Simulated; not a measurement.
## Geometry relaxation, with input and output: Al16O (part 1 of 2)

Al16O (slab, 17 atoms in the cell), computed with DFT PBE, scalar-relativistic, plane waves, PAW, PAW set soft_1, no spin polarisation.

The structure derives from an entry of the Crystallography Open Database. The input holds or restrains some coordinates. Forces given for the steps count only the free coordinates.

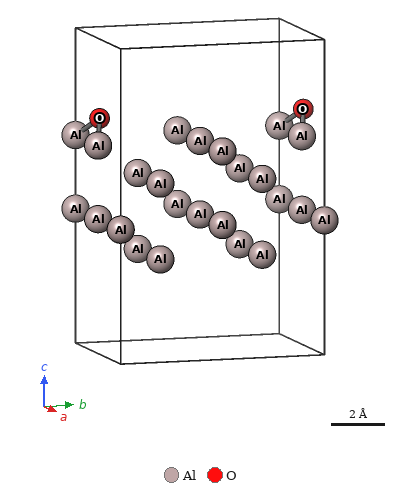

**Figure 1.** The starting structure (ball-and-stick view of the cell of the calculation, with the vacuum cut short, seen slightly off an axis). An atom can appear more than once, as a periodic image.

## Results in brief

| quantity | value |
| --- | --- |
| outcome | converged under the restraints of the input |
| electrons treated | 54 |
| free energy | −9163.3840 eV |
| work function, top face | 4.37 eV |
| work function, bottom face | 4.10 eV |
| Fermi energy | −0.539 eV |
| gap on the k-point mesh | none (metallic) |
| final volume | 911.47 Å³ |
| work function (upper face) | 4.37 eV |
| largest force (length of the vector) at the end, held atoms and coordinates included | 0.770 eV/Å |
| hardware | 2 threads of Arm Neoverse N1, 98 GiB of memory available, shared host |
| wall time | 2.4 min (CPU time 4.7 min) |
| peak memory | 1 GiB |

## Input file
```yaml
crystal:
  lattice:
    - [5.7135165838, 0.0, 0.0]
    - [0.0, 8.0801326416, 0.0]
    - [0.0, 0.0, 19.7432786844]
  atoms:
    - { symbol: Al, position: [0.25, 0.25, 0.2026005946] }
    - { symbol: Al, position: [0.25, 0.75, 0.2026005946] }
    - { symbol: Al, position: [0.75, 0.25, 0.2026005946] }
    - { symbol: Al, position: [0.75, 0.75, 0.2026005946] }
    - { symbol: Al, position: [0.0, 0.0, 0.2749482107] }
    - { symbol: Al, position: [0.0, 0.5, 0.2749482107] }
    - { symbol: Al, position: [0.5, 0.0, 0.2749482107] }
    - { symbol: Al, position: [0.5, 0.5, 0.2749482107] }
    - { symbol: Al, position: [0.25, 0.25, 0.349546641] }
    - { symbol: Al, position: [0.25, 0.75, 0.349546641] }
    - { symbol: Al, position: [0.75, 0.25, 0.349546641] }
    - { symbol: Al, position: [0.75, 0.75, 0.349546641] }
    - { symbol: Al, position: [0.0, 0.0, 0.4175232906] }
    - { symbol: Al, position: [0.0, 0.5, 0.4175232906] }
    - { symbol: Al, position: [0.5, 0.0, 0.4175232906] }
    - { symbol: Al, position: [0.5, 0.5, 0.4175232906] }
    - { symbol: O, position: [0.25, 0.0625, 0.4588023553] }
basis:
  ecutwfc: 420
kpoints:
  mp_grid: { grid: [5, 4, 1] }
hamiltonian:
  xc: pbe
  pseudopotentials: { kind: paw, paw: { folder: soft_1 } }
scf:
  occupations: { method: gaussian, width: 0.1 }
output:
  forces: true
  eigenvalues: true
  write_density: true
  write_potential: true
  elf: true
  volumetric_format: npy
relax:
  adjacent_minimum: "off"
  f_tol: 0.025
  max_steps: 16
  constraints:
    - { sites: [0, 1, 2, 3, 4, 5, 6, 7, 8, 9, 10, 11, 12, 13, 14, 15] }
    - { sites: [16], fix: xy }
efield:
  axis: 3
  dipole_correction: true
  ramp_width: 0.04
```

Command:
```bash
dft run input.yaml --threads 2 --pin off --max-ram 6144MiB --backend cpu --events-out ev --progress --plain --runs-dir out
```

## Output
```
Engine: dft, aarch64-unknown-linux-gnu
Pseudopotentials: kind: paw
Pseudopotential: Al, paw, valence charge 3, recommended cutoff 420 eV (normal), [file]
Pseudopotential: O, paw, valence charge 6, recommended cutoff 420 eV (normal), [file]
Functional definition: PBE
  parameter kappa = 0.804
  parameter beta = 0.06672455060314922
  exchange = pbe_x(kappa = kappa, mu = beta*pi^2/3)
  correlation = pbe_c(beta = beta)
Crystal: 17 atoms, lattice volume = 911.468 Å³
Basis set: ecut = 420 eV, 17897 PW (Γ), exchange–correlation on 80×120×270 points (8 copies of the dense FFT grid, shifted against one another)
Bands: 44, of which v1, the nominal top of the filled ones, is band 27 counted from 1 (26 counted from 0)
Symmetry: 2 space group operations
Space group: Pm (ITA 6), of the structure as read, at distance tolerance 9.7e-5 Å
k-points: 9 of 20 (time reversal used)
Non-local potential: Al, projectors of the file, l = 0: 2, l = 1: 2, l = 2: 1
Non-local potential: O, projectors of the file, l = 0: 2, l = 1: 2, l = 2: 1
PAW form: soft (Blöchl's): semilocal exchange-correlation on the pseudo side does not see the compensation charge
PAW one-centre angular grid: Al, 110 points (default); XC on 64 Gauss nodes
PAW one-centre angular grid: O, 110 points (default); XC on 64 Gauss nodes
Initial density: superposition of atomic densities (neutral atoms: chi_scale 0, normalization atom)
Initial wavefunctions: pseudopotential atomic-orbital guess
Functional: x = pbe(κ = 0.804, μ = 0.2195149727645171), c = pbe(β = 0.06672455060314922)
SCF iter   1: F=—  HF=-9168.666145 eV  |F-HF|=—  |Δ(HF+E_count)|=         —  Δρ=3.40e-2  dr2=2.31e1  ethr=3.10e-3  p=0.000 e·Å  D=9.82e-8 V/Å  ΔV_dip=-0.00 eV  dr2_dipole=6.39e-1  V_vac-E_F(+/−)=6.28/6.28 eV  ⟨swp⟩=8.9  Hψ=2464  notcnv=0  defer=1
efield: sawtooth ramp at fractional position 0.8107 (placed from the atoms, in the widest stretch of the axis that holds none; the zero of the levels goes with the place), width 0.0400; the density the first Hamiltonian is built on has a dipole p = 0.000 e·Å; the dipole correction subtracts the counter field D = 9.82e-8 V/Å, which shifts the + side's vacuum level by -0.00 eV against the − side's; the planar-averaged density in the ramp window peaks in size at 1.3e-7 e/Å³
preconditioner: auto → LDOS  [metal: Δε(μ)=0.050 eV  Ē_g=6.685 eV  σ=0.100 eV  W_gap=0.27  n_scr=84 (ndim 8)  ℏωp=8.9 eV  f_vac=0.520  D(μ)=5.12/eV (n_scr^D=16)  β→1.0]
SCF iter   2: F=—  HF=-9168.592732 eV  |F-HF|=—  |Δ(HF+E_count)|=   7.34e-2  Δρ=5.78e-2  dr2=4.04e1  ethr=3.10e-3  p=-0.118 e·Å  D=-2.34e-2 V/Å  ΔV_dip=0.46 eV  dr2_dipole=2.98e0  V_vac-E_F(+/−)=3.71/3.25 eV  ⟨swp⟩=4.9  Hψ=1189  notcnv=0  defer=79
SCF iter   3: F=—  HF=-9163.382189 eV  |F-HF|=—  |Δ(HF+E_count)|=    5.21e0  Δρ=4.61e-3  dr2=3.43e-1  ethr=3.10e-3  p=-0.026 e·Å  D=-5.07e-3 V/Å  ΔV_dip=0.10 eV  dr2_dipole=2.20e-3  V_vac-E_F(+/−)=4.67/4.57 eV  ⟨swp⟩=3.7  Hψ=1151  notcnv=0  defer=66
SCF iter   4: F=—  HF=-9163.365881 eV  |F-HF|=—  |Δ(HF+E_count)|=   1.63e-2  Δρ=2.09e-3  dr2=1.20e-1  ethr=6.34e-4  p=-0.069 e·Å  D=-1.36e-2 V/Å  ΔV_dip=0.27 eV  dr2_dipole=1.71e-2  V_vac-E_F(+/−)=4.42/4.15 eV  ⟨swp⟩=3.6  Hψ=764  notcnv=0  defer=62
SCF iter   5: F=—  HF=-9163.354117 eV  |F-HF|=—  |Δ(HF+E_count)|=   1.18e-2  Δρ=1.33e-3  dr2=4.12e-2  ethr=2.22e-4  p=-0.053 e·Å  D=-1.04e-2 V/Å  ΔV_dip=0.21 eV  dr2_dipole=5.28e-3  V_vac-E_F(+/−)=4.31/4.10 eV  ⟨swp⟩=1.2  Hψ=395  notcnv=0  defer=62
SCF iter   6: F=—  HF=-9163.347757 eV  |F-HF|=—  |Δ(HF+E_count)|=   6.36e-3  Δρ=4.52e-4  dr2=3.03e-3  ethr=7.63e-5  p=-0.044 e·Å  D=-8.75e-3 V/Å  ΔV_dip=0.17 eV  dr2_dipole=1.68e-4  V_vac-E_F(+/−)=4.28/4.10 eV  ⟨swp⟩=2.1  Hψ=470  notcnv=0  defer=62
SCF iter   7: F=—  HF=-9163.347028 eV  |F-HF|=—  |Δ(HF+E_count)|=   7.29e-4  Δρ=5.76e-5  dr2=7.35e-5  ethr=5.61e-6  p=-0.040 e·Å  D=-7.96e-3 V/Å  ΔV_dip=0.16 eV  dr2_dipole=4.32e-7  V_vac-E_F(+/−)=4.26/4.10 eV  ⟨swp⟩=2.0  Hψ=614  notcnv=0  defer=62
SCF iter   8: F=-9163.347027 eV  HF=-9163.347032 eV  |F-HF|=5.39e-6  |Δ(HF+E_count)|=   3.97e-6  Δρ=1.63e-5  dr2=8.08e-6  ethr=2.89e-8  p=-0.040 e·Å  D=-7.89e-3 V/Å  ΔV_dip=0.16 eV  dr2_dipole=1.06e-6  V_vac-E_F(+/−)=4.26/4.10 eV  ⟨swp⟩=33.6  Hψ=5642  notcnv=0
SCF 1 converged in 8 iterations: F = -9163.347027 eV  dr2 = 8.08e-6
  greatest PAW one-centre occupation: 0.870 electrons in one spin orbital (limit 2), on the O atom at site 16 (counted from 0), in its partial waves of l = 0
relax step   1: F+E_penalty+E_count = -9163.34702695 eV  Δ(F+E_penalty+E_count) = +0.000e0 eV  max|allowed force component| = 8.985e-1 eV/Å  Δτ_max = 0.0000 Å  (8 SCF iters, dr2 threshold 1.56e-5 eV, accepted)
Initial density: handed on by an earlier stage of this run
Initial wavefunctions: those handed on with the density
iter 1 solved again at ethr=9.21e-6 eV; its pass at ethr=3.10e-3 eV (dr2=4.97e-3 eV) is discarded
SCF iter   1: F=—  HF=-9163.370235 eV  |F-HF|=—  |Δ(HF+E_count)|=         —  Δρ=7.12e-4  dr2=5.05e-3  ethr=9.21e-6  p=-0.040 e·Å  D=-7.89e-3 V/Å  ΔV_dip=0.16 eV  dr2_dipole=3.19e-4  V_vac-E_F(+/−)=4.26/4.10 eV  ⟨swp⟩=2.0  Hψ=1161  notcnv=0  defer=37
efield: sawtooth ramp at fractional position 0.8107 (handed on by an earlier solve), width 0.0400; the density the first Hamiltonian is built on has a dipole p = -0.040 e·Å; the dipole correction subtracts the counter field D = -7.89e-3 V/Å, which shifts the + side's vacuum level by +0.16 eV against the − side's; the planar-averaged density in the ramp window peaks in size at 6.2e-7 e/Å³
preconditioner: auto → LDOS  [metal: Δε(μ)=0.041 eV  Ē_g=6.106 eV  σ=0.100 eV  W_gap=0.22  n_scr=84 (ndim 8)  ℏωp=8.9 eV  f_vac=0.545  D(μ)=7.25/eV (n_scr^D=22)  β→1.0]
SCF iter   2: F=—  HF=-9163.368587 eV  |F-HF|=—  |Δ(HF+E_count)|=   1.65e-3  Δρ=3.46e-4  dr2=1.33e-3  ethr=9.21e-6  p=-0.052 e·Å  D=-1.04e-2 V/Å  ΔV_dip=0.21 eV  dr2_dipole=2.60e-5  V_vac-E_F(+/−)=4.31/4.10 eV  ⟨swp⟩=2.0  Hψ=570  notcnv=0  defer=37
SCF iter   3: F=—  HF=-9163.368130 eV  |F-HF|=—  |Δ(HF+E_count)|=   4.57e-4  Δρ=6.98e-5  dr2=4.80e-5  ethr=2.46e-6  p=-0.049 e·Å  D=-9.77e-3 V/Å  ΔV_dip=0.19 eV  dr2_dipole=3.75e-8  V_vac-E_F(+/−)=4.29/4.10 eV  ⟨swp⟩=2.0  Hψ=565  notcnv=0  defer=37
SCF iter   4: F=-9163.368125 eV  HF=-9163.368126 eV  |F-HF|=5.13e-7  |Δ(HF+E_count)|=   4.72e-6  Δρ=1.76e-5  dr2=2.86e-6  ethr=8.89e-8  p=-0.049 e·Å  D=-9.82e-3 V/Å  ΔV_dip=0.19 eV  dr2_dipole=1.28e-11  V_vac-E_F(+/−)=4.30/4.10 eV  ⟨swp⟩=24.0  Hψ=4796  notcnv=0
SCF 2 converged in 4 iterations: F = -9163.368125 eV  dr2 = 2.86e-6
relax step   2: F+E_penalty+E_count = -9163.36812516 eV  Δ(F+E_penalty+E_count) = -2.110e-2 eV  max|allowed force component| = 5.888e-1 eV/Å  Δτ_max = 0.0283 Å  (4 SCF iters, dr2 threshold 5.05e-5 eV, accepted)
SCF iter   1: F=—  HF=-9163.391722 eV  |F-HF|=—  |Δ(HF+E_count)|=         —  Δρ=1.37e-3  dr2=1.85e-2  ethr=3.53e-4  p=-0.049 e·Å  D=-9.82e-3 V/Å  ΔV_dip=0.19 eV  dr2_dipole=1.04e-3  V_vac-E_F(+/−)=4.30/4.10 eV  ⟨swp⟩=2.0  Hψ=866  notcnv=0  defer=61
efield: sawtooth ramp at fractional position 0.8107 (handed on by an earlier solve), width 0.0400; the density the first Hamiltonian is built on has a dipole p = -0.049 e·Å; the dipole correction subtracts the counter field D = -9.82e-3 V/Å, which shifts the + side's vacuum level by +0.19 eV against the − side's; the planar-averaged density in the ramp window peaks in size at 4.7e-7 e/Å³
preconditioner: auto → LDOS  [metal: Δε(μ)=0.049 eV  Ē_g=6.082 eV  σ=0.100 eV  W_gap=0.26  n_scr=84 (ndim 8)  ℏωp=8.9 eV  f_vac=0.545  D(μ)=7.12/eV (n_scr^D=22)  β→1.0]
SCF iter   2: F=—  HF=-9163.385755 eV  |F-HF|=—  |Δ(HF+E_count)|=   5.97e-3  Δρ=6.60e-4  dr2=5.10e-3  ethr=3.43e-5  p=-0.075 e·Å  D=-1.48e-2 V/Å  ΔV_dip=0.29 eV  dr2_dipole=8.23e-5  V_vac-E_F(+/−)=4.39/4.10 eV  ⟨swp⟩=2.3  Hψ=724  notcnv=0  defer=59
SCF iter   3: F=—  HF=-9163.384015 eV  |F-HF|=—  |Δ(HF+E_count)|=   1.74e-3  Δρ=1.40e-4  dr2=2.08e-4  ethr=9.44e-6  p=-0.068 e·Å  D=-1.36e-2 V/Å  ΔV_dip=0.27 eV  dr2_dipole=5.44e-8  V_vac-E_F(+/−)=4.36/4.10 eV  ⟨swp⟩=2.0  Hψ=570  notcnv=0  defer=59
SCF iter   4: F=-9163.383973 eV  HF=-9163.383977 eV  |F-HF|=3.31e-6  |Δ(HF+E_count)|=   3.85e-5  Δρ=3.57e-5  dr2=1.22e-5  ethr=4.01e-8  p=-0.069 e·Å  D=-1.37e-2 V/Å  ΔV_dip=0.27 eV  dr2_dipole=3.58e-8  V_vac-E_F(+/−)=4.37/4.10 eV  ⟨swp⟩=23.9  Hψ=4667  notcnv=0
SCF 3 converged in 4 iterations: F = -9163.383973 eV  dr2 = 1.22e-5
  greatest PAW one-centre occupation: 0.869 electrons in one spin orbital (limit 2), on the O atom at site 16 (counted from 0), in its partial waves of l = 0
relax step   3: F+E_penalty+E_count = -9163.38397341 eV  Δ(F+E_penalty+E_count) = -1.585e-2 eV  max|allowed force component| = 1.231e-2 eV/Å  Δτ_max = 0.0551 Å  (4 SCF iters, dr2 threshold 2.17e-5 eV, accepted)
iter 1 solved again at ethr=2.24e-8 eV; its pass at ethr=3.10e-3 eV (dr2=1.21e-5 eV) is discarded
SCF iter   1: F=—  HF=-9163.384030 eV  |F-HF|=—  |Δ(HF+E_count)|=         —  Δρ=3.57e-5  dr2=1.21e-5  ethr=2.24e-8  p=-0.069 e·Å  D=-1.37e-2 V/Å  ΔV_dip=0.27 eV  dr2_dipole=2.07e-8  V_vac-E_F(+/−)=4.37/4.10 eV  ⟨swp⟩=1.0  Hψ=1008  notcnv=0
efield: sawtooth ramp at fractional position 0.8107 (handed on by an earlier solve), width 0.0400; the density the first Hamiltonian is built on has a dipole p = -0.069 e·Å; the dipole correction subtracts the counter field D = -1.37e-2 V/Å, which shifts the + side's vacuum level by +0.27 eV against the − side's; the planar-averaged density in the ramp window peaks in size at 4.1e-7 e/Å³
preconditioner: auto → LDOS  [metal: Δε(μ)=0.050 eV  Ē_g=6.083 eV  σ=0.100 eV  W_gap=0.27  n_scr=84 (ndim 8)  ℏωp=8.9 eV  f_vac=0.545  D(μ)=7.13/eV (n_scr^D=22)  β→1.0]
SCF iter   2: F=—  HF=-9163.383980 eV  |F-HF|=—  |Δ(HF+E_count)|=   4.99e-5  Δρ=3.51e-5  dr2=1.02e-5  ethr=2.24e-8  p=-0.069 e·Å  D=-1.37e-2 V/Å  ΔV_dip=0.27 eV  dr2_dipole=3.29e-9  V_vac-E_F(+/−)=4.37/4.10 eV  ⟨swp⟩=2.0  Hψ=571  notcnv=0
SCF iter   3: F=—  HF=-9163.383979 eV  |F-HF|=—  |Δ(HF+E_count)|=   1.44e-6  Δρ=5.35e-6  dr2=3.37e-7  ethr=1.88e-8  p=-0.069 e·Å  D=-1.37e-2 V/Å  ΔV_dip=0.27 eV  dr2_dipole=7.93e-9  V_vac-E_F(+/−)=4.37/4.10 eV  ⟨swp⟩=2.0  Hψ=533  notcnv=0
SCF iter   4: F=-9163.383979 eV  HF=-9163.383979 eV  |F-HF|=1.49e-8  |Δ(HF+E_count)|=   3.63e-7  Δρ=8.31e-7  dr2=1.08e-8  ethr=1.85e-10  p=-0.069 e·Å  D=-1.37e-2 V/Å  ΔV_dip=0.27 eV  dr2_dipole=6.13e-11  V_vac-E_F(+/−)=4.37/4.10 eV  ⟨swp⟩=14.2  Hψ=3049  notcnv=0
SCF 4 converged in 4 iterations: F = -9163.383979 eV  dr2 = 1.08e-8
relax step   4: F+E_penalty+E_count = -9163.38397937 eV  Δ(F+E_penalty+E_count) = -5.962e-6 eV  max|allowed force component| = 1.199e-2 eV/Å  Δτ_max = 0.0000 Å  (4 SCF iters, accepted)
```

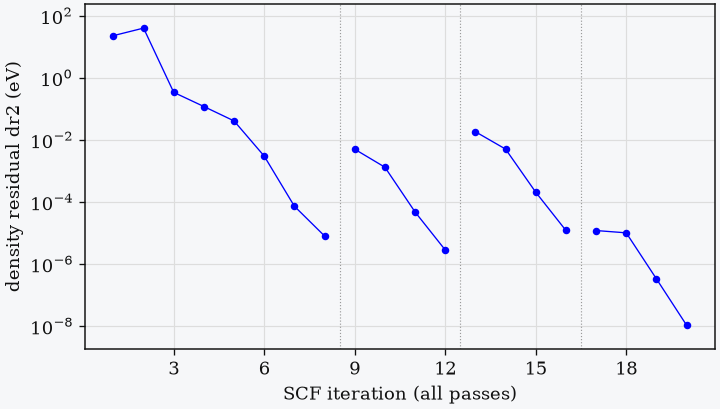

**Figure 2.** Convergence of the self-consistent field: density residual dr2 against the SCF iteration. The dotted lines part the SCF passes of the relaxation: geometry steps, rejected trials and re-solves on a re-selected basis. The passes take 8, 4, 4 and 4 iterations.

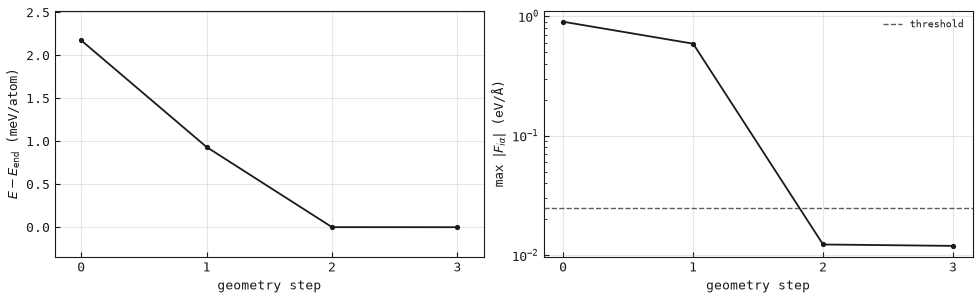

**Figure 3.** Progress of the restrained relaxation, step by step (the first geometry is step 0 here and step 1 in the log).

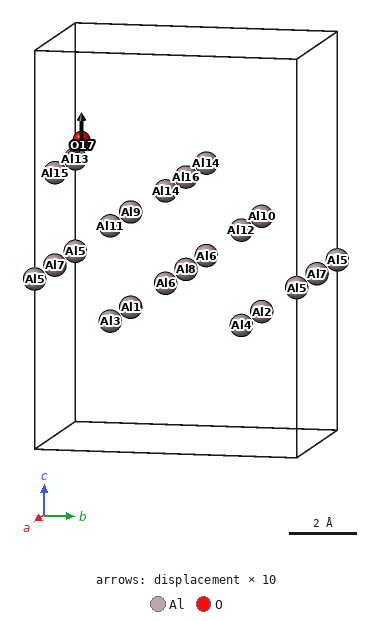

**Figure 4.** The starting structure with the displacements as black arrows, magnified 10 times (ball-and-stick view of the cell of the calculation, with the vacuum cut short, seen slightly off an axis). O17 moves most: 0.083 Å. Al stays in place. The cell doesn't change. Among the contacts that change: Al13–O17 1.720 → 1.761 Å. Among the angles that change: Al13–O17–Al15 112.3° → 108.4°. The energy falls by 2.2 meV per atom in 3 geometry steps. Largest force component: 0.9 eV/Å at the start, 0.012 eV/Å at the end. (Atoms are counted from 1 in the order of the input.)
